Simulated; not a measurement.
# Y (P6_3/mmc): electron–phonon coupling and resistivity, part 2 of 3

Question: is the lattice of Y (P6_3/mmc) stable, and if so, what are its coupling constant and resistivity?

DFT PBE, scalar-relativistic, plane waves, PAW.

So far. Step 3 (Relaxation): The largest force is now zero by symmetry and the largest stress component 0.038 GPa. Step 4 (Tight relaxation): The largest force is now zero by symmetry and the largest stress component 0.0031 GPa, small enough for phonons. The relaxed cell has a = 3.658, c = 5.668 Å (conventional setting).

### Step 5. Phonons: q 2×2×2, k 6×6×4

Couplings are defined for a stable lattice alone, so phonons come first.

Contents of input.yaml:

```yaml
crystal:
  lattice:
    - [3.658240273, 0.0, 0.0]
    - [-1.8291201365, 3.1681290095, 0.0]
    - [0.0, 0.0, 5.6682789077]
  atoms:
    - { symbol: "Y", position: [0.3333333333, 0.6666666667, 0.25] }
    - { symbol: "Y", position: [0.6666666667, 0.3333333333, 0.75] }
kpoints:
  mp_grid: { grid: [6, 6, 4] }
hamiltonian:
  xc: pbe
scf:
  occupations: { method: methfessel_paxton, width: 0.2 }
output:
  eigenvalues: true
phonons:
  method: dfpt
  qmesh: [2, 2, 2]
  temperatures: { t_max: 1000, t_step: 50 }
  qpath:
    path:
      - [[0.0, 0.0, 0.0], [0.5, 0.0, 0.0], [0.33333333, 0.33333333, 0.0], [0.0, 0.0, 0.0], [0.0, 0.0, 0.5], [0.5, 0.0, 0.5], [0.33333333, 0.33333333, 0.5], [0.0, 0.0, 0.5]]
      - [[0.5, 0.0, 0.5], [0.5, 0.0, 0.0]]
      - [[0.33333333, 0.33333333, 0.5], [0.33333333, 0.33333333, 0.0]]
    npoints: 10
```

Started as:

```sh
> dft run input.yaml --threads 4 --pin off --max-ram 10240MiB --backend cpu --events-out ev --progress --plain --runs-dir out
```

Numbers of over 12 decimals in the logs are rounded to 6 here.

The program printed:

```text
[...]
Crystal: 2 atoms, lattice volume = 65.694 Å³
Basis set: ecut = 420 eV, 1267 PW (Γ), exchange–correlation on 50×50×80 points (8 copies of the dense FFT grid, shifted against one another)
Bands: 15, of which v1, the nominal top of the filled ones, is band 11 counted from 1 (10 counted from 0)
Symmetry: 24 space group operations
k-points: 21 of 144
[...]
SCF iter   1: F=—  HF=-7697.351638 eV  |F-HF|=—  |Δ(HF+E_count)|=         —  Δρ=1.88e-3  dr2=2.36e-3  ethr=1.77e-3  ⟨swp⟩=4.6  Hψ=1357  notcnv=0
[...]
SCF iter   9: F=-7697.351819 eV  HF=-7697.351819 eV  |F-HF|=0.00e0  |Δ(HF+E_count)|=  1.09e-11  S|Δr|=    0.00e0  Δρ=1.37e-8  dr2=1.32e-13  ethr=1.00e-12  ⟨swp⟩=5.0  Hψ=1190  notcnv=0
SCF 1 converged in 9 iterations: F = -7697.351819 eV  dr2 = 1.32e-13
[...]
NSCF: frozen V_eff on 21 k-points
[...]
DFPT response loops at q = (0, 0, 0) (fractional): preconditioner auto → Kerker (q_TF=auto, 2.274 Å⁻¹) (partly filled bands, converged f_vac=0.000); β = 1.00, the filter's whole step (`scf.mixing.beta` (0.50) is not read by the response loops under this deck's `scf.mixing.preconditioner`; to damp them name `kerker` or `kerker_dos`, under which they read `scf.mixing.beta`, and type it under 1.00, their step now; both keys bind the ground state too); Broyden in place of MSR1
[...]
SCF converged after 9 iterations
Stability not checked: this state was not tested for a lower state beside it, because cold or Methfessel-Paxton smearing, or corrected tetrahedra, fill the levels in a way that the test cannot read (fill_not_monotonic; see scf.lower_state_search)
Free energy (F): -7697.351819 eV
[...]
Internal energy: -7697.349640 eV  (E = F + TS)
E sigma→0 (E₀):  -7697.351274 eV
Entropy (-TS):   -0.002179 eV (-1.090 meV/atom)
Fermi energy:    9.369495 eV
[...]
--- Band table (eV; the first three rows and the last of 21) ---
  k-point 0: bands = [... 7 lower, -13.0082, 4.6855, 7.5026, 10.2964, 11.0575, 11.0575, 11.4695, 11.6855]
  k-point 1: bands = [... 7 lower, -13.0717, 5.0913, 7.1828, 10.0494, 10.8960, 10.8960, 11.0840, 11.3706]
  k-point 2: bands = [... 7 lower, -13.1054, 6.1341, 6.1341, 10.3312, 10.3312, 10.9607, 10.9607, 10.9607]
  k-point 20: bands = [... 7 lower, -13.1126, 8.9440, 8.9440, 8.9641, 8.9641, 9.7329, 9.7329, 12.0997]
--- Phonons (Γ-DFPT): 2 representative perturbations + reference (Σ response iterations 6) ---
  ASR residual: 4.099e-6 → 0.000e0 eV/Å²; symmetrization residual: 1.663e-13 eV/Å²
  ASR residual per site (eV/Å²): 4.10e-6 4.10e-6
  Γ frequencies (cm⁻¹): 0.00 0.00 0.00 86.60 86.60 154.55
--- Phonons (arbitrary-q DFPT): 4 irreducible q on the 2×2×2 mesh ---
  q = [0.0000, 0.0000, 0.0000] (star 1, of the zone-centre solve; hermiticity 3.66e-15, symmetrization 4.26e-14): -0.00 -0.00 0.00 86.60 86.60 154.55
  q = [0.0000, 0.0000, -0.5000] (star 1, 2 solved perturbations in 60 linear systems a pass and spin channel, the states on 39 of 144 k-point pairs; hermiticity 6.47e-11, symmetrization 3.24e-11): 64.17 64.17 64.17 64.17 110.79 110.79
  q = [0.0000, -0.5000, 0.0000] (star 3, 3 solved perturbations on 39 of 144 k-point pairs; hermiticity 2.28e-14, symmetrization 2.19e-14): 78.00 88.58 123.71 135.12 137.61 143.75
[...]
sum rule: each row above includes the acoustic sum rule's correction from the zone centre's row sums; it moved no ω² by more than (0.11 cm⁻¹)²
  mesh force constants: q→R imaginary residual 7.99e-18; ASR residual 4.099e-6 → 0.000e0 eV/Å²; symmetrization residual 8.882e-16 eV/Å²
  interpolated dispersion: 93 rows × 6 modes
  density of states and harmonic sums: on the 20×20×12 q-mesh, interpolated from the force constants of a 2×2×2 supercell (no non-analytic term)
  largest difference from the sums on the solved wave vectors: F 8.50e-2 eV, S 1.17e-4 and C_V 3.23e-5 eV/K
  zero-point energy: 0.038681 eV/cell   skipped modes (ω ≤ 0): 3   left out of the sums: 1.04e-4 of the cell's modes: C_V's classical limit lies that fraction below 3 k_B per atom; for a crystal, a wire or a layer, F and S can be off by more, and a phonons.interpolated_qmesh denser along its periods is the remedy for the sampling
```

Wall time 13 s (4 threads of Arm Neoverse V1, shared host); peak memory 0.47 GiB; 49 s of CPU time.

The column dr2 measures how far the density is from self-consistency, as an energy; F and HF (Harris–Foulkes) agree once it is small.

Numbers from this step:

```
zero point energy                                                              : 0.03868 eV/cell
share of imaginary modes in the plain interpolation between solved wavevectors : 0
highest frequency, solved or plainly interpolated                              : 154.6 cm⁻¹
Debye temperature (second moment)                                              : 199 K
```

Solved on the 2×2×2 mesh alone; all other wavevectors are interpolated. The phonon branches at the labelled points (cm⁻¹):

```tsv
point	branch 1	branch 2	branch 3	branch 4	branch 5	branch 6
Γ	0	0	0	87	87	154
M	78	89	124	135	138	144
K	113	121	121	126	126	139
Γ	0	0	0	87	87	154
A	64	64	64	64	111	111
L	91	91	100	100	130	130
H	87	87	116	116	127	127
A	64	64	64	64	111	111
jump to L	91	91	100	100	130	130
M	78	89	124	135	138	144
jump to H	87	87	116	116	127	127
K	113	121	121	126	126	139
```

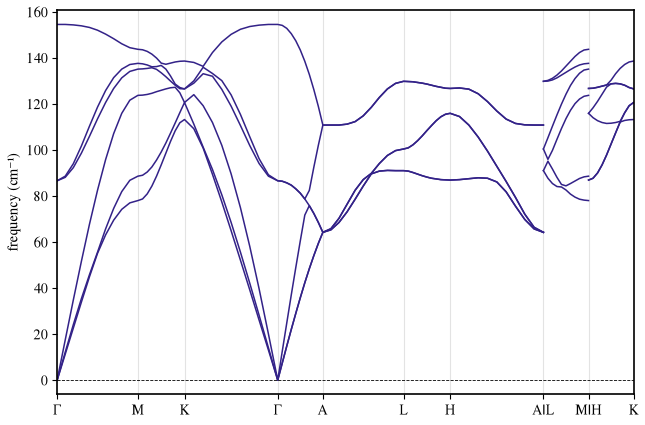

Phonon branches along the path.

Lowest modes at the softest wavevector of the mesh. Modes at q = (0.000, 0.000, 0.500):

```tsv
mode	frequency (cm⁻¹)
1	64.2
2	64.2
3	64.2
4	64.2
5	110.8
6	110.8
```

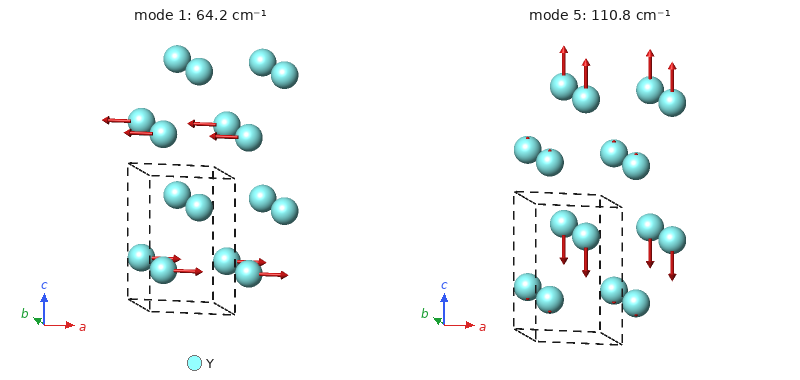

Displacement patterns of modes 1 and 5 at q = (0.000, 0.000, 0.500); arrows are exaggerated. 2×2×2 cells are drawn.

Among the solved wavevectors the lowest mode, translations apart, is 64.2 cm⁻¹, so these are real on this k mesh.

### Step 6. Coupling and resistivity: q 2×2×2, k 6×6×4, scattering 8×8×8

A first run on coarse meshes.

input.yaml, as its differences from that of step 5:

```diff
@@ -26 +26,6 @@
     npoints: 10
+  electrical_resistivity:
+    mesh: [8, 8, 8]
+    temperatures: [20.0, 50.0, 80.0, 100.0, 150.0, 200.0, 273.0, 300.0, 400.0, 500.0, 600.0, 800.0]
+  superconductivity: { mesh: [8, 8, 8], eliashberg_equations: false }
+  electron_occupations: "off"
```

The program printed:

```text
[...]
Crystal: 2 atoms, lattice volume = 65.694 Å³
Basis set: ecut = 420 eV, 1267 PW (Γ), exchange–correlation on 50×50×80 points (8 copies of the dense FFT grid, shifted against one another)
Bands: 15, of which v1, the nominal top of the filled ones, is band 11 counted from 1 (10 counted from 0)
Symmetry: 24 space group operations
k-points: 21 of 144
[...]
SCF iter   1: F=—  HF=-7697.351638 eV  |F-HF|=—  |Δ(HF+E_count)|=         —  Δρ=1.88e-3  dr2=2.36e-3  ethr=1.77e-3  ⟨swp⟩=4.6  Hψ=1357  notcnv=0
[...]
SCF iter   9: F=-7697.351819 eV  HF=-7697.351819 eV  |F-HF|=0.00e0  |Δ(HF+E_count)|=  1.09e-11  S|Δr|=    0.00e0  Δρ=1.37e-8  dr2=1.32e-13  ethr=1.00e-12  ⟨swp⟩=5.0  Hψ=1190  notcnv=0
SCF 1 converged in 9 iterations: F = -7697.351819 eV  dr2 = 1.32e-13
[...]
SCF iter   1: F=—  HF=-7697.351638 eV  |F-HF|=—  |Δ(HF+E_count)|=         —  Δρ=1.88e-3  dr2=2.36e-3  ethr=1.77e-3  ⟨swp⟩=4.6  Hψ=1357  notcnv=0
[...]
SCF iter   9: F=-7697.351819 eV  HF=-7697.351819 eV  |F-HF|=1.82e-12  |Δ(HF+E_count)|=  1.09e-11  S|Δr|=    0.00e0  Δρ=1.33e-8  dr2=1.28e-13  ethr=1.00e-12  ⟨swp⟩=2.4  Hψ=641  notcnv=0
SCF 2 converged in 9 iterations: F = -7697.351819 eV  dr2 = 1.28e-13
[...]
SCF converged after 9 iterations
[...]
Free energy (F): -7697.351819 eV
[...]
Internal energy: -7697.349640 eV  (E = F + TS)
E sigma→0 (E₀):  -7697.351274 eV
Entropy (-TS):   -0.002179 eV (-1.090 meV/atom)
Fermi energy:    9.369495 eV
[...]
--- Band table (eV; the first three rows and the last of 21) ---
  k-point 0: bands = [... 7 lower, -13.0082, 4.6855, 7.5026, 10.2964, 11.0575, 11.0575, 11.4695, 11.6855]
  k-point 1: bands = [... 7 lower, -13.0717, 5.0913, 7.1828, 10.0494, 10.8960, 10.8960, 11.0840, 11.3706]
  k-point 2: bands = [... 7 lower, -13.1054, 6.1341, 6.1341, 10.3312, 10.3312, 10.9607, 10.9607, 10.9607]
  k-point 20: bands = [... 7 lower, -13.1126, 8.9440, 8.9440, 8.9641, 8.9641, 9.7329, 9.7329, 12.0997]
[...]
ASR residual: 7.828e-6 → 0.000e0 eV/Å²; symmetrization residual: 1.663e-13 eV/Å²
  ASR residual per site (eV/Å²): 7.83e-6 7.83e-6
  Γ frequencies (cm⁻¹): 0.00 0.00 0.00 86.60 86.60 154.55
--- Phonons (arbitrary-q DFPT): 4 irreducible q on the 2×2×2 mesh ---
[...]
interpolated dispersion: 93 rows × 6 modes
[...]
--- Electrical resistivity: potentials and phonons of a 2×2×2 supercell ---
  scattering by harmonic phonons alone, with no dipole-dipole term; scattering by other electrons, impurities, surfaces and spin disorder is left out, and so is spin–orbit coupling
  the resistivity is that of a variational response, whose dependence on the energy is improved iteratively
  at the Fermi level of each mesh (of a tensor a third of its trace):
           mesh   spin    states/(eV spin)  plasma energy (eV)         λ      λ_tr    ħω_log (meV)
          8×8×8                     1.9060              3.8374    0.5281    0.5838          12.107
          4×4×4                     2.3034              3.6095    0.6106    0.7122          12.115
  resistivity on the deck's mesh, µΩ·cm:
     T (K)       trace/3  mesh converged            xx            yy            zz    lowest order   relaxation time
     20.00     1.1527e-1              no     1.3894e-1     1.3894e-1     6.7924e-2       2.1045e-1         1.3458e-1
     50.00      3.6960e0              no      4.3683e0      4.3683e0      2.3513e0        4.4623e0          3.6276e0
     80.00      9.8438e0              no      1.1653e1      1.1653e1      6.2254e0        1.0550e1          9.3432e0
    100.00      1.3908e1              no      1.6476e1      1.6476e1      8.7727e0        1.4581e1          1.3130e1
    150.00      2.3555e1              no      2.7926e1      2.7926e1      1.4815e1        2.4339e1          2.2159e1
    200.00      3.2846e1              no      3.8955e1      3.8955e1      2.0628e1        3.3860e1          3.0874e1
    273.00      4.6253e1              no      5.4890e1      5.4890e1      2.8980e1        4.7689e1          4.3463e1
    300.00      5.1219e1              no      6.0801e1      6.0801e1      3.2054e1        5.2831e1          4.8128e1
    400.00      6.9777e1              no      8.2948e1      8.2948e1      4.3436e1        7.2144e1          6.5575e1
    500.00      8.8667e1              no      1.0556e2      1.0556e2      5.4872e1        9.1957e1          8.3333e1
    600.00      1.0783e2              no      1.2854e2      1.2854e2      6.6411e1        1.1224e2          1.0135e2
    800.00      1.4649e2              no      1.7477e2      1.7477e2      8.9931e1        1.5382e2          1.3762e2
  mean free path at 20 K (of a tensor a third of its trace): 1266 nm by what each carries, 1036 by the Fermi surface alone
  Hall coefficient in a weak field at 20 K (a third of the trace): -6.542e-11 m³/C (how far it moves between the two finest meshes is not known); by each state's relaxation time: -1.034e-10 m³/C; by a constant relaxation time: -5.578e-11 m³/C
[...]
the resistivity times a path that all electrons share, by the Fermi surface of the deck's mesh alone (a third of the trace): 1.190e-15 Ω·m²
  not converged in the mesh (λ; λ_tr; the resistivity at 20 K by 41.13 %; the resistivity at 50 K by 72.64 %; the resistivity at 80 K by 75.27 %; the resistivity at 100 K by 74.70 %; the resistivity at 150 K by 70.56 %; the resistivity at 200 K by 65.62 %; the resistivity at 273 K by 59.20 %; the resistivity at 300 K by 57.18 %; the resistivity at 400 K by 50.91 %; the resistivity at 500 K by 46.06 %; the resistivity [...]
  vibrations of 8 cells: unjudged by the run; compare a larger repeat
  the changes of the potential over all sites missed a rigid shift's by 0.00 % (the site terms' by 0.01 %)
  between the force constants' wavevectors the phonons are obtained by Fourier interpolation alone: phonons.electron_occupations is off
--- Superconductivity: potentials and phonons of a 2×2×2 supercell ---
  pairing by harmonic phonons, in the closed forms alone; spin fluctuations are left out, and so is spin–orbit coupling
           mesh         λ    ħω_log (meV)  μ* declared at (meV)
          8×8×8    0.5281          12.107               12.905
          4×4×4    0.6106          12.115               12.902
  λ by the species' shares of the modes' patterns: Y 0.5281
  transition temperature on the deck's mesh (K), isotropic and anisotropic, restricted to the Fermi surface (FSR) and over the full bandwidth (FBW), and the last with the density of states resolved in a narrower window:
        μ*   McMillan   Allen–Dynes      iso. FSR      iso. FBW    aniso. FSR    aniso. FBW  narrow window
      0.08      2.708         2.772             -             -             -             -              -
      0.10      2.102         2.148             -             -             -             -              -
      0.12      1.574         1.606             -             -             -             -              -
      0.13      1.340         1.366             -             -             -             -              -
      0.14      1.127         1.148             -             -             -             -              -
      0.16      0.763         0.776             -             -             -             -              -
      0.20      0.276         0.280             -             -             -             -              -
  not judged without the Eliashberg equations: between neighbouring meshes, the two finest first, λ moves by 15.63 %
  vibrations of 8 cells: unjudged by the run; compare a larger repeat
[...]
```

It took 39 s on 4 threads; peak memory 0.75 GiB; 2.4 min of CPU time.

This step gave:

- resistivity at 300 K: 51.22 μΩ cm, mean of the axes
- coupling constant λ: 0.5281
- density of states at the Fermi level: 1.906 states/eV a spin and cell
- log mean phonon energy ħω_log: 12.11 meV
- transport coupling constant λ_tr: 0.5831, 0.5831, 0.5852 (xx, yy, zz)
- Drude plasma energy: 3.382, 3.382, 4.616 eV (xx, yy, zz)
- resistivity times mean free path: 14.26, 14.26, 7.171 × 10⁻¹⁶ Ω m² (xx, yy, zz)
- second-moment phonon energy ħω₂: 12.90 meV
- coupling λ by branch: 0.107, 0.103, 0.0904, 0.0721, 0.0866, 0.0687 (branches by rank of frequency)

Phonon-limited, linearised Boltzmann equation on a 8x8x8 mesh. Resistivity against temperature; values in μΩ cm:

```tsv
temperature (K)	along x	along z
20	0.139	0.0679
50	4.37	2.35
80	11.7	6.22
100	16.5	8.77
150	27.9	14.8
200	39.0	20.6
273	54.9	29.0
300	60.8	32.0
400	83.0	43.4
500	106	54.9
600	128	66.4
800	175	89.9
```

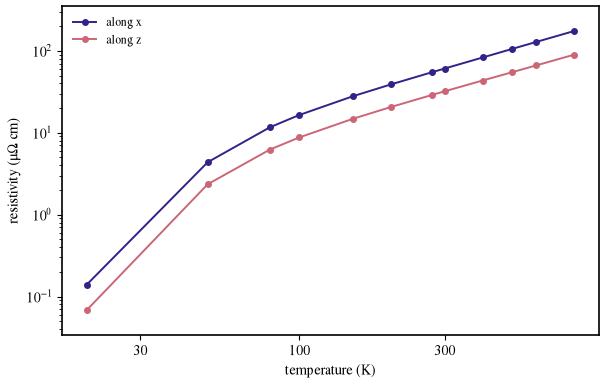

Resistivity against temperature.

By its own test the run is not converged in the mesh. λ = 0.528 and 51.2 μΩ cm at 300 K. The run's own test puts 57 % between its two finest meshes on the component of the resistivity at 300 K that moves most, so it is not converged. By the run's own test λ moves by 16 % between its two finest scattering meshes.

### Step 7. Electron–phonon run: q 3×3×2, k 9×9×4, scattering 12×12×8

The next rung changes the q mesh, which sets the reach of the force constants and couplings; the k mesh of the density and its response; the scattering mesh, which samples the Fermi surface; the phonon self-energy between the q points, now taken in.

input.yaml, the sections that differ from step 6:

```yaml
kpoints:
  mp_grid: { grid: [9, 9, 4] }
phonons:
  method: dfpt
  qmesh: [3, 3, 2]
  temperatures: { t_max: 1000, t_step: 50 }
  qpath:
    path:
      - [[0.0, 0.0, 0.0], [0.5, 0.0, 0.0], [0.33333333, 0.33333333, 0.0], [0.0, 0.0, 0.0], [0.0, 0.0, 0.5], [0.5, 0.0, 0.5], [0.33333333, 0.33333333, 0.5], [0.0, 0.0, 0.5]]
      - [[0.5, 0.0, 0.5], [0.5, 0.0, 0.0]]
      - [[0.33333333, 0.33333333, 0.5], [0.33333333, 0.33333333, 0.0]]
    npoints: 10
  electrical_resistivity:
    mesh: [12, 12, 8]
    temperatures: [20.0, 50.0, 80.0, 100.0, 150.0, 200.0, 273.0, 300.0, 400.0, 500.0, 600.0, 800.0]
  superconductivity: { mesh: [12, 12, 8] }
# crystal, hamiltonian, scf, output: as in step 6
```

The program printed:

```text
[...]
Crystal: 2 atoms, lattice volume = 65.694 Å³
Basis set: ecut = 420 eV, 1267 PW (Γ), exchange–correlation on 50×50×80 points (8 copies of the dense FFT grid, shifted against one another)
Bands: 15, of which v1, the nominal top of the filled ones, is band 11 counted from 1 (10 counted from 0)
Symmetry: 24 space group operations
k-points: 36 of 324
[...]
gaps at the Fermi level over the full bandwidth under μ* = 0.1, 0.629 K: 0.258 to 0.541 meV
[...]
not converged in the mesh (λ, the transition temperature): between neighbouring meshes, the two finest first, λ moves by 2.43 % and the anisotropic transition temperature over the full bandwidth at μ* = 0.13 by 10.02 %; converged means that the two finest part by at most 2.00 % and 5.00 %
  vibrations of 18 cells: unjudged by the run; compare a larger repeat
[...]
[key lines of the parts left out:]
SCF converged after 9 iterations
Free energy (F): -7697.345752 eV
Fermi energy:    9.344306 eV
```

The job ended after 3 min (4 threads; peak memory 2.4 GiB; 12 min of CPU time).

Numbers from this step:

* zero point energy: 0.03920 eV/cell
* highest frequency, solved or plainly interpolated: 154.8 cm⁻¹
* Debye temperature (second moment): 202 K
* resistivity at 300 K: 58.14 μΩ cm, mean of the axes
* coupling constant λ: 0.5609
* density of states at the Fermi level: 1.811 states/eV a spin and cell
* log mean phonon energy ħω_log: 11.27 meV
* transport coupling constant λ_tr: 0.6316, 0.6316, 0.6419 (xx, yy, zz)
* Drude plasma energy: 3.25, 3.25, 4.717 eV (xx, yy, zz)
* resistivity times mean free path: 15.47, 15.47, 7.086 × 10⁻¹⁶ Ω m² (xx, yy, zz)
* second-moment phonon energy ħω₂: 12.13 meV
* coupling λ by branch: 0.139, 0.118, 0.0935, 0.0799, 0.0747, 0.0566 (branches by rank of frequency)

Phonon-limited, linearised Boltzmann equation on a 12x12x8 mesh. Resistivity against temperature; values in μΩ cm:

```tsv
temperature (K)	along x	along z
20	0.226	0.0992
50	5.73	2.78
80	14.2	6.81
100	19.7	9.43
150	32.8	15.7
200	45.4	21.7
273	63.7	30.4
300	70.4	33.6
400	95.5	45.5
500	121	57.5
600	147	69.6
800	198	94.4
```

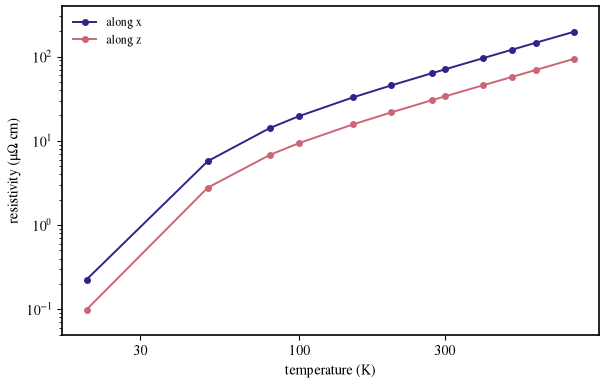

Resistivity against temperature.

By its own test the run is not converged in the mesh. λ = 0.561 and 58.1 μΩ cm at 300 K, against 0.528 and 51.2 in the run with q 2×2×2, k 6×6×4, scattering 8×8×8 (+6.2 % and +13.5 %). The run's own test puts 30 % between its two finest meshes on the component of the resistivity at 300 K that moves most, more than that change.

[end of part 2 of 3]

[Logs are printed without paths, hosts, clocks, repeated set-up lines and the standing remarks that a program may print on its own settings, such as how far it seeks lower states.]

[Hosts, paths, dates, database ids (printed as entryN), source tags and the programs' standing remarks are cut or masked in the printed files.]
